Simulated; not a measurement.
# Ti4HBr: from a guess to a relaxed structure, part 2 of 3

The task: take a trial cell of Ti4HBr to zero force and stress.

DFT PBE, scalar-relativistic, plane waves, PAW.

## Step 4: Full relaxation

The end of the coarse run is made exact in the group found at a tolerance of 0.06 Å and reduced to its primitive cell.

input.yaml reads:

```yaml
crystal:
  lattice:
    - [0.0, 3.8187439696, 3.8187439696]
    - [3.8187439696, 0.0, 3.8187439696]
    - [3.8187439696, 3.8187439696, 0.0]
  atoms:
    - { symbol: Ti, position: [0.6215298296, 0.6215298296, 0.6215298296], spin: 0.57 }
    - { symbol: Ti, position: [0.6215298296, 0.6215298296, 0.1354105113], spin: 0.57 }
    - { symbol: Ti, position: [0.6215298296, 0.1354105113, 0.6215298296], spin: 0.57 }
    - { symbol: Ti, position: [0.1354105113, 0.6215298296, 0.6215298296], spin: 0.57 }
    - { symbol: H, position: [0.25, 0.25, 0.25] }
    - { symbol: Br, position: [0.0, 0.0, 0.0] }
basis:
  ecutwfc: 420
kpoints:
  mp_grid: { grid: [8, 8, 8] }
hamiltonian:
  xc: pbe
scf:
  occupations: { method: gaussian, width: 0.1 }
output:
  forces: true
  stress: true
  eigenvalues: true
  populations: true
  write_density: true
  write_potential: true
  elf: true
  volumetric_format: npy
magnetization:
  spin_polarized: true
relax:
  adjacent_minimum: "off"
  f_tol: 0.01
  max_steps: 80
  cell: { stress_tol: 0.05 }
```

The run is started by

```console
$ dft run input.yaml --threads 1 --pin off --max-ram 2560MiB --backend cpu --events-out ev --progress --plain --runs-dir out
```

Log:

```text
Warning: RAYON_NUM_THREADS=1 ignored (pool sized by the plan → 1); use --threads N
Engine: dft, x86_64-unknown-linux-gnu
Pseudopotentials: kind: paw
Pseudopotential: Ti, paw, valence charge 12, recommended cutoff 420 eV (normal), Ti.paw
Pseudopotential: H, paw, valence charge 1, recommended cutoff 420 eV (normal), H.paw
Pseudopotential: Br, paw, valence charge 7, recommended cutoff 420 eV (normal), Br.paw
Functional definition: PBE
  parameter kappa = 0.804
  parameter beta = 0.06672455060314922
  exchange = pbe_x(kappa = kappa, mu = beta*pi^2/3)
  correlation = pbe_c(beta = beta)
Crystal: 6 atoms, lattice volume = 111.376 Å³
Basis set: ecut = 420 eV, 2109 PW (Γ), exchange–correlation on 80×80×80 points (8 copies of the dense FFT grid, shifted against one another)
Bands: 36, of which v1, the nominal top of the filled ones, is band 28 counted from 1 (27 counted from 0)
Symmetry: 24 space group operations
Space group: F-43m (ITA 216), of the structure as read, at distance tolerance 4.8e-5 Å
Magnetic group: BNS 216.74 (UNI 1576), of the structure as read, at distance tolerance 4.8e-5 Å
k-points: 29 of 512 (time reversal used)
Non-local potential: Ti, projectors of the file, l = 0: 3, l = 1: 2, l = 2: 3, l = 3: 1
Non-local potential: H, projectors of the file, l = 0: 2, l = 1: 1
Non-local potential: Br, projectors of the file, l = 0: 2, l = 1: 2, l = 2: 2
PAW form: soft (Blöchl's): semilocal exchange-correlation on the pseudo side does not see the compensation charge
PAW one-centre angular grid: Ti, 590 points (default); XC on 64 Gauss nodes
PAW one-centre angular grid: H, 110 points (default); XC on 64 Gauss nodes
PAW one-centre angular grid: Br, 110 points (default); XC on 64 Gauss nodes
Starting moments: Σ|m| = 2.28 μB on 4 of 6 sites
Initial wavefunctions: pseudopotential atomic-orbital guess
Functional: x = pbe(κ = 0.804, μ = 0.2195149727645171), c = pbe(β = 0.06672455060314922)
SCF iter   1: F=—  HF=-12792.716134 eV  |F-HF|=—  |Δ(HF+E_count)|=         —  Δρ=6.02e-2 (↑5.49e-2 ↓6.02e-2)  dr2=4.49e1  dr2_m=4.98e-2  M=1.774 μB ∫|m|=1.959 μB  β_m=0.30  ethr=3.10e-3  ⟨swp⟩=6.7  Hψ=9420  notcnv=0
Mixer restart at iter 1: flushing history
preconditioner: auto → Kerker (q_TF=auto, 2.433 Å⁻¹)  [metal: Δε(μ)=0.014 eV  Ē_g=4.311 eV  σ=0.100 eV  W_gap=0.08  n_scr=26 (ndim 8)  ℏωp=17.2 eV  f_vac=0.000  D(μ)=10.55/eV (n_scr^D=136)]
spin=Collinear: Kerker preconditioning applied to the charge; magnetization (m = ρ↑ − ρ↓) channel mixes plain (no charge-response kernel on spin).
SCF iter   2: F=—  HF=-12794.321864 eV  |F-HF|=—  |Δ(HF+E_count)|=    1.61e0  Δρ=3.62e-2 (↑3.26e-2 ↓3.62e-2)  dr2=1.75e1  dr2_m=3.64e-2  M=1.831 μB ∫|m|=1.955 μB  β_m=0.51  ethr=3.10e-3  ⟨swp⟩=3.9  Hψ=4784  notcnv=0  defer=84
SCF iter   3: F=—  HF=-12792.540665 eV  |F-HF|=—  |Δ(HF+E_count)|=    1.78e0  Δρ=1.29e-2 (↑1.15e-2 ↓1.29e-2)  dr2=2.33e0  dr2_m=4.27e-3  M=1.928 μB ∫|m|=1.989 μB  β_m=0.59  ethr=3.10e-3  ⟨swp⟩=3.8  Hψ=4124  notcnv=0  defer=89
SCF iter   4: F=—  HF=-12791.886885 eV  |F-HF|=—  |Δ(HF+E_count)|=   6.54e-1  Δρ=5.97e-3 (↑5.97e-3 ↓5.53e-3)  dr2=1.29e-1  dr2_m=8.35e-4  M=2.010 μB ∫|m|=2.068 μB  β_m=0.79  ethr=3.10e-3  ⟨swp⟩=3.1  Hψ=3661  notcnv=0  defer=79
SCF iter   5: F=—  HF=-12791.993051 eV  |F-HF|=—  |Δ(HF+E_count)|=         —  Δρ=3.26e-3 (↑2.87e-3 ↓3.26e-3)  dr2=1.14e-2  dr2_m=6.81e-3  M=2.313 μB ∫|m|=2.377 μB  β_m=0.79  ethr=2.31e-4  ⟨swp⟩=2.3  Hψ=3663  notcnv=0  defer=77
Mixer restart at iter 5: flushing history
SCF iter   6: F=—  HF=-12791.999289 eV  |F-HF|=—  |Δ(HF+E_count)|=   6.24e-3  Δρ=2.63e-3 (↑2.42e-3 ↓2.63e-3)  dr2=2.72e-3  dr2_m=5.90e-3  M=2.522 μB ∫|m|=2.591 μB  β_m=0.56  ethr=2.03e-5  ⟨swp⟩=2.0  Hψ=2379  notcnv=0  defer=77
SCF iter   7: F=—  HF=-12792.003892 eV  |F-HF|=—  |Δ(HF+E_count)|=   4.60e-3  Δρ=2.19e-3 (↑2.18e-3 ↓2.19e-3)  dr2=3.76e-4  dr2_m=4.77e-3  M=2.823 μB ∫|m|=2.901 μB  β_m=0.31  ethr=4.86e-6  ⟨swp⟩=2.0  Hψ=2786  notcnv=0  defer=77
SCF iter   8: F=—  HF=-12792.006773 eV  |F-HF|=—  |Δ(HF+E_count)|=   2.88e-3  Δρ=1.93e-3 (↑1.74e-3 ↓1.93e-3)  dr2=1.54e-4  dr2_m=3.38e-3  M=3.054 μB ∫|m|=3.140 μB  β_m=0.34  ethr=6.72e-7  ⟨swp⟩=2.4  Hψ=3720  notcnv=0  defer=77
SCF iter   9: F=—  HF=-12792.010643 eV  |F-HF|=—  |Δ(HF+E_count)|=   3.87e-3  Δρ=1.25e-3 (↑1.02e-3 ↓1.25e-3)  dr2=1.92e-4  dr2_m=1.26e-3  M=3.390 μB ∫|m|=3.490 μB  β_m=0.81  ethr=2.74e-7  ⟨swp⟩=3.1  Hψ=4447  notcnv=0  defer=77
SCF iter  10: F=—  HF=-12792.011821 eV  |F-HF|=—  |Δ(HF+E_count)|=   1.18e-3  Δρ=1.57e-3 (↑1.55e-3 ↓1.57e-3)  dr2=3.59e-5  dr2_m=2.46e-3  M=3.793 μB ∫|m|=3.921 μB  β_m=0.90  ethr=2.74e-7  ⟨swp⟩=3.7  Hψ=4688  notcnv=0  defer=77
SCF iter  11: F=—  HF=-12792.012174 eV  |F-HF|=—  |Δ(HF+E_count)|=   3.54e-4  Δρ=2.00e-4 (↑1.26e-4 ↓2.00e-4)  dr2=1.41e-5  dr2_m=2.50e-5  M=3.627 μB ∫|m|=3.742 μB  β_m=0.95  ethr=6.40e-8  ⟨swp⟩=3.6  Hψ=4612  notcnv=0  defer=76
SCF iter  12: F=—  HF=-12792.012215 eV  |F-HF|=—  |Δ(HF+E_count)|=   4.08e-5  Δρ=3.80e-5 (↑1.96e-5 ↓3.80e-5)  dr2=1.32e-6  dr2_m=5.97e-7  M=3.652 μB ∫|m|=3.769 μB  β_m=0.98  ethr=2.51e-8  ⟨swp⟩=2.7  Hψ=4080  notcnv=0  defer=72
SCF iter  13: F=—  HF=-12792.012217 eV  |F-HF|=—  |Δ(HF+E_count)|=   1.80e-6  Δρ=2.04e-5 (↑2.04e-5 ↓1.62e-5)  dr2=3.60e-7  dr2_m=2.75e-7  M=3.658 μB ∫|m|=3.775 μB  β_m=0.93  ethr=2.36e-9  ⟨swp⟩=3.0  Hψ=4320  notcnv=0  defer=72
SCF iter  14: F=—  HF=-12792.012217 eV  |F-HF|=—  |Δ(HF+E_count)|=   2.60e-7  Δρ=7.29e-6 (↑5.50e-6 ↓7.29e-6)  dr2=2.02e-8  dr2_m=3.86e-8  M=3.657 μB ∫|m|=3.775 μB  β_m=0.96  ethr=6.43e-10  ⟨swp⟩=3.0  Hψ=4397  notcnv=0  defer=72
SCF iter  15: F=—  HF=-12792.012217 eV  |F-HF|=—  |Δ(HF+E_count)|=   5.78e-8  Δρ=2.73e-6 (↑2.36e-6 ↓2.73e-6)  dr2=1.60e-9  dr2_m=6.39e-9  M=3.658 μB ∫|m|=3.775 μB  β_m=0.98  ethr=3.61e-11  ⟨swp⟩=2.9  Hψ=3888  notcnv=0  defer=72
SCF iter  16: F=-12792.012217 eV  HF=-12792.012217 eV  |F-HF|=9.82e-11  |Δ(HF+E_count)|=   6.08e-9  Δρ=3.25e-7 (↑1.65e-7 ↓3.25e-7)  dr2=2.04e-10  dr2_m=4.05e-11  M=3.658 μB ∫|m|=3.776 μB  ethr=2.87e-12  ⟨swp⟩=14.1  Hψ=14300  notcnv=0
SCF 1 converged in 16 iterations: F = -12792.012217 eV  dr2 = 2.04e-10
relax step   1: F+E_penalty+E_count = -12792.01221732 eV  Δ(F+E_penalty+E_count) = +0.000e0 eV  max|allowed force component| = 3.793e-3 eV/Å  Δτ_max = 0.0000 Å  P = +0.573 GPa  Ω = 111.376 Å³  (16 SCF iters, dr2 threshold 1.00e-7 eV, accepted)
[... 18 lines left out ...]
relax step   2: F+E_penalty+E_count = -12792.01445540 eV  Δ(F+E_penalty+E_count) = -2.238e-3 eV  max|allowed force component| = 7.548e-3 eV/Å  Δτ_max = 0.0015 Å  P = +0.109 GPa  Ω = 112.556 Å³  energy of the carried Pulay correction = -2.129e-4 eV  (8 SCF iters, dr2 threshold 6.00e-7 eV, accepted)
[... 13 lines left out ...]
relax step   3: F+E_penalty+E_count = -12792.01451780 eV  Δ(F+E_penalty+E_count) = -6.239e-5 eV  max|allowed force component| = 1.031e-3 eV/Å  Δτ_max = 0.0007 Å  P = -0.001 GPa  Ω = 112.815 Å³  energy of the carried Pulay correction = -2.592e-4 eV  (7 SCF iters, dr2 threshold 2.95e-8 eV, accepted)
[... 14 lines left out ...]
relax step   4: F+E_penalty+E_count = -12792.01477262 eV  Δ(F+E_penalty+E_count) = -2.548e-4 eV  max|allowed force component| = 1.008e-3 eV/Å  Δτ_max = 0.0000 Å  P = -0.001 GPa  Ω = 112.815 Å³  stress off target by 1.20e-3 GPa  SCF on the basis re-selected at this cell (its energy is not comparable with the rows above)  (8 SCF iters)
basis re-selected at this cell: Δ(F+E_penalty+E_count) = -2.548e-4 eV, ΔP = -0.001 GPa vs the last step (what re-selecting the basis moved, of the pressure what is left beyond the Pulay correction that the steps carried, after the strain that the cell walked since its last selection, with what the two solves' SCF thresholds leave and, on support functions, any second-order correction that the steps lacked; it is no measure of the basis error at this ecutwfc). This SCF's stress stands 1.20e-3 GPa from its target on what of the cell is left free (relax.cell.stress_tol is 5.00e-2 GPa) and its largest allowed force component is 1.01e-3 eV/Å (relax.f_tol is 1.00e-2 eV/Å): within both
SCF converged after 8 iterations
Magnetization: 3.7765 μB (29.8883 up, 26.1117 down)
Absolute magnetization: 3.9032 μB (∫|ρ↑−ρ↓|, with the PAW one-centre terms)
Spin contamination: 0.0315 ħ² per cell (⟨S²⟩ above its minimum at these occupations)
Per-site moments (μB) at R_I (Å): [(0.6501616011609388, 1.0870316971752438), (0.6501616011609385, 1.0870316971752436), (0.6501616011609376, 1.0870316971752436), (0.6501616011609385, 1.0870316971752436), (-0.0033110770252346745, 1.3084840162658269), (0.023955285785533992, 1.3152208232085387)]
Free energy (F): -12792.014773 eV
Harris-Foulkes:  -12792.014773 eV  (|F-HF|=3.64e-12)
Internal energy: -12791.983661 eV  (E = F + TS)
E sigma→0 (E₀):  -12791.999217 eV
Entropy (-TS):   -0.031111 eV (-5.185 meV/atom)
Fermi energy:    9.816095 eV
--- Per-component energies (eV) ---
  E_band       = -783.029847
  E_kinetic    = 1238.059799
  E_local      = -4757.012575  (includes V_loc(G=0)·N_el)
  E_nonlocal   = 115.576343
  E_hartree    = 1961.598571
  E_xc         = -658.480343
  E_vxc        = -596.827434  (∫ρ·V_xc dr)
  E_paw        = -6444.124165  (= ΣΔE_a)
  E_vpaw       = -706.022839  (= ΣTr[D̂ρ^β])
  E_aug_tail   = -0.000337  (compensation charges beyond the density's cutoff)
  E_ewald      = -4247.600956
  E_smearing   = -0.031111  (= −TS)
  E_closure    = 0.000000  (closes the sum)
  Σ components = -12792.014773   (vs F -12792.014773, Δ=0.00e0)
--- Forces (eV/Å), atoms counted from 1 ---
  atom   1  Ti     0.00100841     0.00100841     0.00100841
  atom   2  Ti    -0.00100841    -0.00100841     0.00100841
  atom   3  Ti    -0.00100841     0.00100841    -0.00100841
  atom   4  Ti     0.00100841    -0.00100841    -0.00100841
  atom   5  H     -0.00000000     0.00000000     0.00000000
  atom   6  Br     0.00000000    -0.00000000    -0.00000000
  max |Σ_I F_I| component: 4.11e-17 eV/Å
--- Stress (GPa, compression-positive) ---
       -0.001204       0.000000      -0.000000
        0.000000      -0.001204      -0.000000
       -0.000000       0.000000      -0.001204
  P = ⅓ Tr σ = -0.0012 GPa (-0.012 kbar)
--- Band table (eV; the first three rows and the last of 58) ---
  k-point 0 ↑: bands = ["-47.2371", "-47.0467", "-47.0467", "-47.0467", "-23.9142", "-23.7635", "-23.7635", "-23.7635", "-23.6852", "-23.6852", "-23.3090", "-23.3090", "-23.3090", "-22.8469", "-22.8469", "-22.8469", "-7.2129", "4.1945", "4.1945", "4.1945", "4.7985", "6.7183", "7.8623", "7.8623", "7.8623", "8.8755", "8.8755", "9.4040", "9.4040", "9.4040", "10.7547", "11.7903", "11.7903", "11.7903", "11.9359", "11.9359"]
[... 3 lines left out ...]
--- Relaxed structure (3 steps of the walk, 3 accepted, 1 SCFs on fresh bases) ---
  F+E_penalty+E_count = -12792.01477262 eV   max|allowed force component| = 1.008e-3 eV/Å   (the final SCF, on the basis selected at the relaxed cell)
  cell:  # Å, volume = 112.8149 Å³
    - [4.124066739124867e-34, 3.835119045713324, 3.835119045713324]
    - [3.835119045713324, 4.936141656867593e-35, 3.835119045713324]
    - [3.835119045713324, 3.835119045713324, -6.6558297179698645e-34]
  atoms:
    - { symbol: Ti, position: [0.6214687092401342, 0.6214687092401342, 0.6214687092401342] }
    - { symbol: Ti, position: [0.6214687092401342, 0.6214687092401342, 0.13559387227959763] }
    - { symbol: Ti, position: [0.6214687092401342, 0.13559387227959763, 0.6214687092401341] }
    - { symbol: Ti, position: [0.13559387227959763, 0.6214687092401342, 0.6214687092401341] }
    - { symbol: H, position: [0.25, 0.25, 0.25] }
    - { symbol: Br, position: [3.4670809860297478e-18, 3.476544849725215e-18, 3.478910815649081e-18] }
--- Löwdin populations: 6 sites ---
  site symbol       q [e]    m [muB]
     0     Ti     11.8041     0.9226
     1     Ti     11.8041     0.9226
     2     Ti     11.8041     0.9226
     3     Ti     11.8041     0.9226
     4      H      1.2340    -0.0860
     5     Br      7.1347     0.0149
  spilling = 0.007412 (of n_electrons = 56.000000)
```

Run time: 59 s. Hardware: 1 thread of Intel Xeon 6975P-C (Granite Rapids), shared host; peak memory 0.55 GiB.

Step by step:

```
step  energy from step 1 (eV/cell)  largest force component (eV/Å)  pressure (GPa)  volume (Å³)
   1                        0.0000                          0.0038            0.57       111.38
   2                       -0.0022                          0.0075            0.11       112.56
   3                       -0.0023                          0.0010            0.00       112.81
   4                       -0.0026                          0.0010            0.00       112.81
```

Step 1 is the start. Step 4 repeats the geometry before it on a plane-wave basis chosen anew for that cell, so its energy need not be comparable with the rows above.

Lengths and angles in the start's conventional setting:

|  | before | after | change |
| --- | --- | --- | --- |
| a (Å) | 7.637 | 7.670 | +0.4 % |
| b (Å) | 7.637 | 7.670 | +0.4 % |
| c (Å) | 7.637 | 7.670 | +0.4 % |
| volume (Å³/atom) | 18.56 | 18.80 | +1.3 % |
| shortest distance (Å) | 2.625 | 2.635 | +0.4 % |
| space group (0.01 Å) | F-43m | F-43m | same |

Forces and stress were held to the start's 24 operations: a distortion of lower symmetry was not tested.

Site by site:

```csv
atom,moment in the atom's sphere (μB),Löwdin electrons
Ti1,0.65,11.80
Ti2,0.65,11.80
Ti3,0.65,11.80
Ti4,0.65,11.80
H5,0.00,1.23
Br6,0.02,7.13
```

The Löwdin counts miss 0.41 of the 56 electrons, which the atomic orbitals do not span, so they are no charges.

The maps below are laid out on this run's own conventional cell (a, b, c = 7.670, 7.670, 7.670 Å).

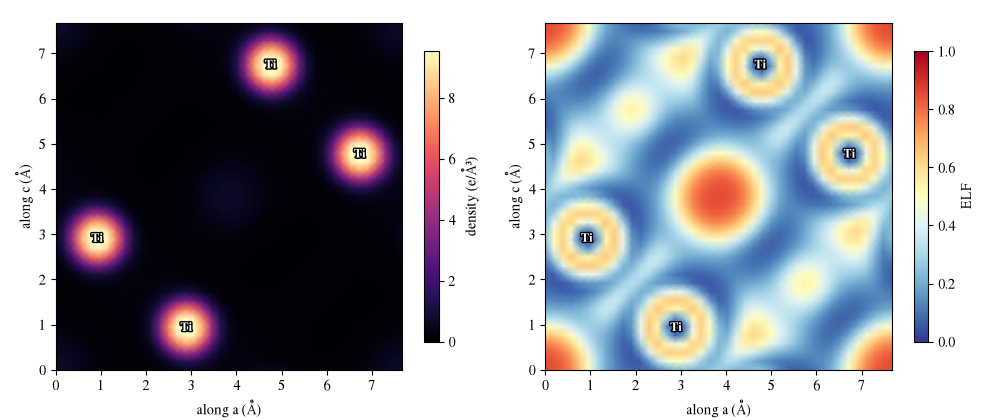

Density (left) and ELF (right) in a lattice plane of the grid's cell (edges 7.67 and 7.67 Å, at 0.121 of the third edge), which holds Ti. Only atoms in the plane are labelled. Both are smooth fields of the valence electrons: close to the nuclei they are not physical.

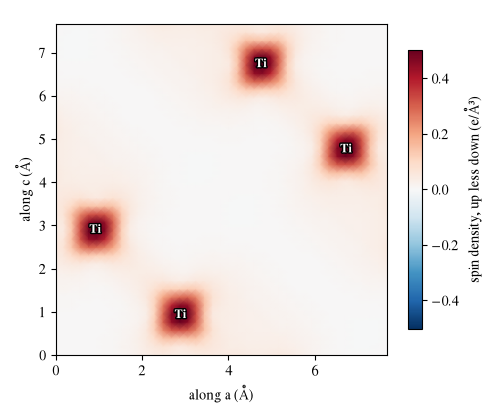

Spin density in a lattice plane of the grid's cell (edges 7.67 and 7.67 Å, at 0.121 of the third edge), which holds Ti.

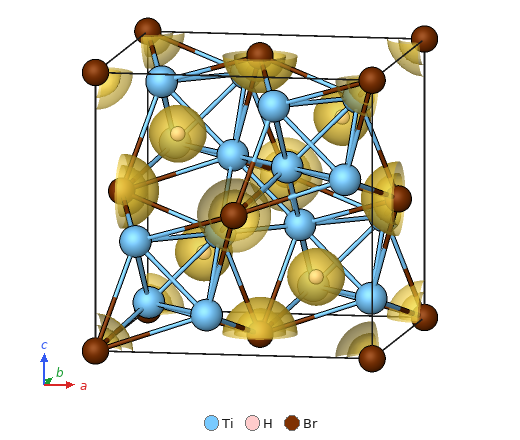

Surface of ELF = 0.82, drawn in one cell.

The highest ELF values outside the cores: 1.00 at H; 0.88 in the shell around Br, 0.8 Å from Br; 0.64 between the atoms, 1.7 Å from Ti.

(Continued in part 3 of 3.)
